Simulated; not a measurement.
**SrCd: how the settings move a single-point run**

Question: which choices in the input matter for SrCd?

Method: reference: DFT, PBE, all-electron LAPW, scalar-relativistic.

1 further run of the same task is left out (it didn't finish).

### 1 Starting point

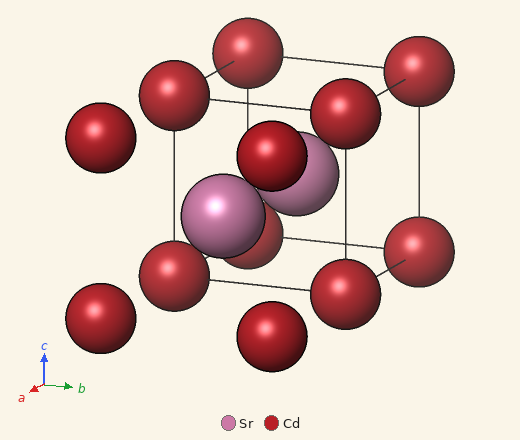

The starting structure, seen slightly off an axis (strontium pink, cadmium red). 2×1×1 cells are drawn. Atoms on the faces are drawn again on the opposite ones.

Structure file:

```xyz
2
Lattice="4.0815 0.0000 0.0000 0.0000 4.0815 0.0000 0.0000 0.0000 4.0815" Properties=species:S:1:pos:R:3 pbc="T T T"
Sr    2.0408    2.0408    2.0408
Cd    0.0000    0.0000    0.0000
```

### 2 Baseline

Contents of input.yaml:

```yaml
crystal:
  lattice:
    - [4.0815101282, 0.0, 0.0]
    - [0.0, 4.0815101282, 0.0]
    - [0.0, 0.0, 4.0815101282]
  atoms:
    - { symbol: Sr, position: [0.5, 0.5, 0.5] }
    - { symbol: Cd, position: [0.0, 0.0, 0.0] }
kpoints:
  mp_grid: { grid: [10, 10, 10] }
scf:
  occupations: { method: fermi_dirac, width: 0.08 }
hamiltonian:
  xc: pbe
  pseudopotentials: { kind: all_electron, lapw: { basis_error: 0.0005 } }
output:
  forces: true
  stress: true
  eigenvalues: true
```

Run with:

```
$ dft run input.yaml --threads 1 --pin off --max-ram 2048MiB --backend cpu --events-out ev --progress --plain --runs-dir out
```

The main lines of its log:

```text
[...]
Basis set: ecut = 141.43412925916482 eV, 251 PW (Γ), exchange–correlation at level 2
[...]
k-points: 56 of 1000
[...]
SCF iter   1: F=—  HF=-238755.332667 eV  |F-HF|=—  |Δ(HF+E_count)|=         —  Δρ=4.86e-3  dr2=1.46e-2  ethr=3.18e-5  ⟨swp⟩=3.4  Hψ=10279  notcnv=0
preconditioner: auto → Kerker (q_TF=auto, 2.556 Å⁻¹)  [metal: Δε(μ)=0.042 eV  Ē_g=12.495 eV  σ=0.080 eV  W_gap=0.13  n_scr=18 (ndim 8)  ℏωp=20.1 eV  f_vac=0.000  D(μ)=1.27/eV (n_scr^D=6)]
SCF iter   2: F=—  HF=-238755.246013 eV  |F-HF|=—  |Δ(HF+E_count)|=   8.67e-2  Δρ=3.26e-3  dr2=1.39e-2  ethr=3.17e-5  ⟨swp⟩=3.0  Hψ=5513  notcnv=0
[...]
SCF iter   8: F=—  HF=-238755.234173 eV  |F-HF|=—  |Δ(HF+E_count)|=   3.34e-6  Δρ=5.21e-5  dr2=4.84e-6  ethr=3.84e-8  ⟨swp⟩=2.0  Hψ=4900  notcnv=0
SCF iter   9: F=-238755.234171 eV  HF=-238755.234171 eV  |F-HF|=1.07e-7  |Δ(HF+E_count)|=   1.49e-6  Δρ=7.16e-6  dr2=6.18e-8  ethr=1.05e-8  ⟨swp⟩=2.7  Hψ=4952  notcnv=0
[...]
SCF converged after 9 iterations
Free energy (F): -238755.234171 eV
[...]
E sigma→0 (E₀):  -238755.220366 eV
[...]
Fermi energy:    9.665083 eV
[...]
  P = ⅓ Tr σ = -0.1309 GPa (-1.309 kbar)
[...]
```

It took 13 s on 1 thread, shared host.

### 3 Changing settings: dispersion d3bj, accuracy low

Edit input.yaml of step 2 so:

```diff
@@ -15,2 +15,3 @@
   pseudopotentials: { kind: all_electron, lapw: { basis_error: 0.0005 } }
+  dispersion: d3bj
 output:
@@ -19 +20,2 @@
   eigenvalues: true
+accuracy: low
```

Run with:

```
$ dft run input.yaml --threads 1 --pin off --max-ram 2048MiB --backend cpu --events-out ev --progress --plain --runs-dir out
```

Output:

```text
LAPW: plane waves up to 6.093 Å⁻¹, error target 5.0e-4 eV per atom; small_component_spin mean_spin; Sr in spheres of 1.682 Å, 26 of its electrons in bands, Dirac shells []; Cd in spheres of 1.853 Å, 20 of its electrons in bands, Dirac shells []
Engine: dft
Pseudopotentials: kind: all_electron
Pseudopotential: Sr, LAPW, valence charge 26, Koelling and Harmon's equation, gaussian nucleus
Pseudopotential: Cd, LAPW, valence charge 20, Koelling and Harmon's equation, gaussian nucleus
Functional definition: PBE
  parameter kappa = 0.804
  parameter beta = 0.06672455060314922
  exchange = pbe_x(kappa = kappa, mu = beta*pi^2/3)
  correlation = pbe_c(beta = beta)
Crystal: 2 atoms, lattice volume = 67.993 Å³
Basis set: ecut = 141.43412925916482 eV, 251 PW (Γ), exchange–correlation at level 2
Bands: 28, of which v1, the nominal top of the filled ones, is band 23 counted from 1 (22 counted from 0)
Symmetry: 48 space group operations
Space group: Pm-3m (ITA 221), of the structure as read, at distance tolerance 4.1e-5 Å
k-points: 56 of 1000
Non-local potential: Sr, projectors of the file, none
Non-local potential: Cd, projectors of the file, none
Initial density: superposition of atomic densities (chi_scale 0.1, normalization cell, long waves kept (reshape's long-wave potential 0.00 eV rms))
Initial wavefunctions: plane waves of lowest kinetic energy (no species holds an atomic orbital)
Functional: x = pbe(κ = 0.804, μ = 0.2195149727645171), c = pbe(β = 0.06672455060314922)
iter 1 solved again at ethr=3.18e-5 eV; its pass at ethr=1.00e-1 eV (dr2=1.46e-2 eV) is discarded
SCF iter   1: F=—  HF=-238755.928810 eV  |F-HF|=—  |Δ(HF+E_count)|=         —  Δρ=4.86e-3  dr2=1.46e-2  ethr=3.18e-5  ⟨swp⟩=3.4  Hψ=10279  notcnv=0
preconditioner: auto → Kerker (q_TF=auto, 2.556 Å⁻¹)  [metal: Δε(μ)=0.042 eV  Ē_g=12.495 eV  σ=0.080 eV  W_gap=0.13  n_scr=18 (ndim 8)  ℏωp=20.1 eV  f_vac=0.000  D(μ)=1.27/eV (n_scr^D=6)]
SCF iter   2: F=—  HF=-238755.842157 eV  |F-HF|=—  |Δ(HF+E_count)|=   8.67e-2  Δρ=3.26e-3  dr2=1.39e-2  ethr=3.17e-5  ⟨swp⟩=3.0  Hψ=5513  notcnv=0
SCF iter   3: F=—  HF=-238755.826487 eV  |F-HF|=—  |Δ(HF+E_count)|=   1.57e-2  Δρ=2.71e-3  dr2=8.94e-3  ethr=3.01e-5  ⟨swp⟩=2.0  Hψ=4900  notcnv=0
SCF iter   4: F=—  HF=-238755.830405 eV  |F-HF|=—  |Δ(HF+E_count)|=   3.92e-3  Δρ=1.68e-3  dr2=4.84e-3  ethr=1.94e-5  ⟨swp⟩=2.0  Hψ=4874  notcnv=0
iter 5 solved again at ethr=1.05e-6 eV; its pass at ethr=1.05e-5 eV (dr2=4.83e-4 eV) is discarded
SCF iter   5: F=—  HF=-238755.830436 eV  |F-HF|=—  |Δ(HF+E_count)|=   3.04e-5  Δρ=4.44e-4  dr2=4.83e-4  ethr=1.05e-6  ⟨swp⟩=2.0  Hψ=8015  notcnv=0
SCF iter   6: F=—  HF=-238755.830320 eV  |F-HF|=—  |Δ(HF+E_count)|=   1.15e-4  Δρ=1.73e-4  dr2=3.98e-5  ethr=1.05e-6  ⟨swp⟩=2.0  Hψ=4900  notcnv=0
SCF iter   7: F=—  HF=-238755.830320 eV  |F-HF|=—  |Δ(HF+E_count)|=   2.62e-7  Δρ=1.02e-4  dr2=1.77e-5  ethr=8.65e-8  ⟨swp⟩=2.0  Hψ=4900  notcnv=0
SCF iter   8: F=—  HF=-238755.830317 eV  |F-HF|=—  |Δ(HF+E_count)|=   3.34e-6  Δρ=5.21e-5  dr2=4.84e-6  ethr=3.84e-8  ⟨swp⟩=2.0  Hψ=4900  notcnv=0
SCF iter   9: F=-238755.830315 eV  HF=-238755.830315 eV  |F-HF|=1.07e-7  |Δ(HF+E_count)|=   1.49e-6  Δρ=7.16e-6  dr2=6.18e-8  ethr=1.05e-8  ⟨swp⟩=2.7  Hψ=4952  notcnv=0
SCF 1 converged in 9 iterations: F = -238755.830315 eV  dr2 = 6.18e-8
SCF converged after 9 iterations
Free energy (F): -238755.830315 eV
Harris-Foulkes:  -238755.830315 eV  (|F-HF|=1.07e-7)
Internal energy: -238755.802705 eV  (E = F + TS)
E sigma→0 (E₀):  -238755.816510 eV
Entropy (-TS):   -0.027610 eV (-13.805 meV/atom)
Fermi energy:    9.665083 eV
--- Per-component energies (eV) ---
  E_band       = -3149.814261
  E_kinetic    = 248563.421428
  E_xc         = -7071.884846
  E_electrostatic = -480246.743143  (all electrons and nuclei)
  E_disp       = -0.596144  (pairwise vdW)
  E_smearing   = -0.027610  (= −TS)
  E_closure    = 0.000000  (closes the sum)
  E_atoms      = -238752.187135  (free atoms, spherical and without spin; not in F)
  Σ components = -238755.830315   (vs F -238755.830315, Δ=0.00e0)
  Basis errors (estimates in eV, not in F): energy 1.4e-4 per atom: plane waves 1.2e-4 (6.3e-5 summed), levels above the bands 1.8e-29, relativity 2.4e-8, radial functions 1.4e-5, core shells 3.3e-8; eigenvalues (radial functions only) 1.2e-6; not estimated: angular momenta, meshes, grids; target (lapw.basis_error) 5.0e-4; muffin-tin radii Sr 1.682 Å, Cd 1.853 Å
--- Forces (eV/Å), atoms counted from 1 ---
  atom   1  Sr     0.00000000     0.00000000     0.00000000
  atom   2  Cd    -0.00000000     0.00000000     0.00000000
  max |Σ_I F_I| component: 4.52e-31 eV/Å
--- Stress (GPa, compression-positive) ---
       -1.508447       0.000000       0.000000
        0.000000      -1.508447       0.000000
        0.000000       0.000000      -1.508447
  P = ⅓ Tr σ = -1.5084 GPa (-15.084 kbar)
--- Band table (eV; the first three rows and the last of 56) ---
  k-point 0: bands = ["-241.2591", "-241.2591", "-241.2591", "-113.2030", "-113.2030", "-113.2012", "-113.2012", "-113.2012", "-92.9781", "-54.0183", "-54.0183", "-54.0183", "-26.2326", "-8.1769", "-8.1769", "-8.1769", "1.0819", "1.0819", "1.2067", "1.2067", "1.2067", "4.0406", "11.0143", "11.0143", "13.4771", "13.4771", "13.4771", "14.6811"]
  k-point 1: bands = ["-241.2591", "-241.2591", "-241.2591", "-113.2030", "-113.2030", "-113.2012", "-113.2012", "-113.2012", "-92.9781", "-54.0183", "-54.0183", "-54.0183", "-26.2317", "-8.1951", "-8.1755", "-8.1755", "1.0840", "1.0959", "1.2038", "1.2038", "1.2076", "4.1504", "10.8162", "11.0466", "13.1700", "13.1700", "13.2157", "14.6855"]
  k-point 2: bands = ["-241.2591", "-241.2591", "-241.2591", "-113.2030", "-113.2030", "-113.2012", "-113.2012", "-113.2012", "-92.9781", "-54.0184", "-54.0183", "-54.0183", "-26.2294", "-8.2423", "-8.1719", "-8.1719", "1.0895", "1.1325", "1.1965", "1.1965", "1.2101", "4.4729", "10.0781", "11.1361", "12.6717", "12.6717", "13.2415", "14.6972"]
  k-point 55: bands = ["-241.2591", "-241.2591", "-241.2591", "-113.2030", "-113.2030", "-113.2012", "-113.2012", "-113.2012", "-92.9781", "-54.0186", "-54.0186", "-54.0186", "-26.2058", "-8.3130", "-8.3130", "-8.3130", "1.1330", "1.1330", "1.1330", "1.3225", "1.3225", "8.7996", "8.9962", "8.9962", "8.9962", "13.9698", "13.9698", "13.9698"]
```

Run time: 13 s. Hardware: 1 thread, shared host.

The energy moves by -298.1 meV/atom, nearly all of it the dispersion term itself (-298.1 meV/atom); that offset belongs to the model and is no gain or loss of stability; the pressure goes from -0.1 to -1.5 GPa.

### 4 Side by side

| run | ending | energy change | pressure (GPa) | gap (eV) | force (eV/Å) | cycles | time |
| --- | --- | --- | --- | --- | --- | --- | --- |
| reference | converged | 0 | -0.1 | 0.00 | 0.00 | 9 | 13 s |
| 1: dispersion d3bj, accuracy low | converged | -298.1 meV/atom (offset of the dispersion model) | -1.5 | 0.00 | 0.00 | 9 | 13 s |

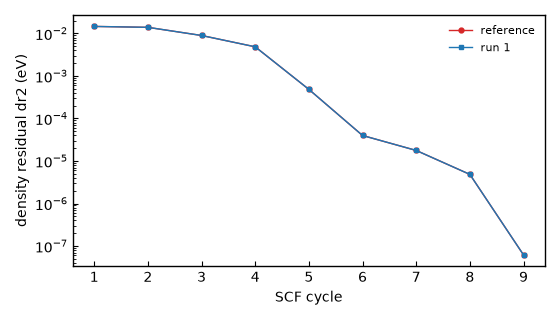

Residual by cycle in the longest SCF loop of each run; runs are numbered as in the table.

The energy moves by -298.1 meV/atom, nearly all of it the dispersion term itself (-298.1 meV/atom); that offset belongs to the model and is no gain or loss of stability; the pressure goes from -0.1 to -1.5 GPa.
